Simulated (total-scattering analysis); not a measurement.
# Cooling Pd: from the melt to an amorphous solid

The plot shows three simulated samples of Pd that differ in temperature. The method: classical molecular dynamics, EAM universal-3 functions (Foiles, Baskes and Daw, Phys. Rev. B 33, 7983 (1986)). Each curve is an average over some 8 ps. The melt was made from a random start and cooled at 100 K/ps.

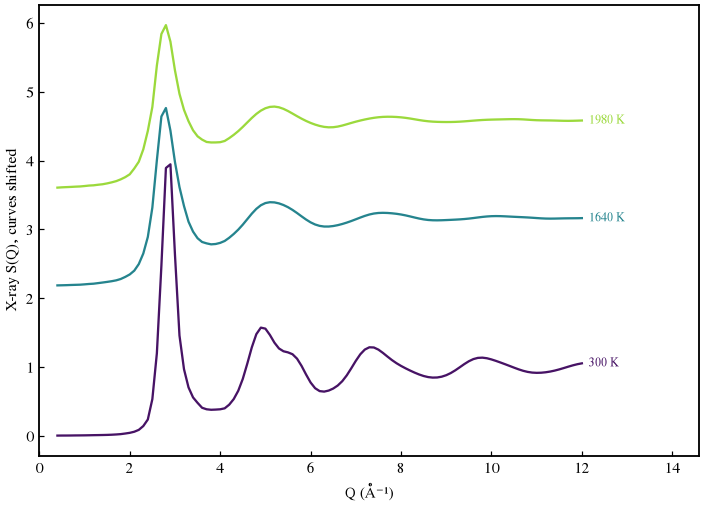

| temperature (K) | density (g/cm³) | highest peak of S(Q) (Å⁻¹) | S there |
| --- | --- | --- | --- |
| 300 | 11.69 | 2.85 | 4.14 |
| 1640 | 10.86 | 2.77 | 2.61 |
| 1980 | 10.64 | 2.79 | 2.39 |

On cooling from 1980 to 300 K the highest peak of S(Q) grows from 2.39 to 4.14: the colder the sample, the sharper its local order. The hottest sample is 9.0 % less dense than the coldest. At 300 K the atoms hardly diffuse any more, yet the curve still looks like a liquid's: broad waves and no sharp lines. That is what marks an amorphous solid. So fast a quench leaves no time for crystals; at ordinary rates they may well form.

Cost of the run (LAMMPS, dynamics of 35439 steps in all, Pd, 800 atoms): 32 s of wall time on 1 thread of Arm Neoverse V1, shared host.
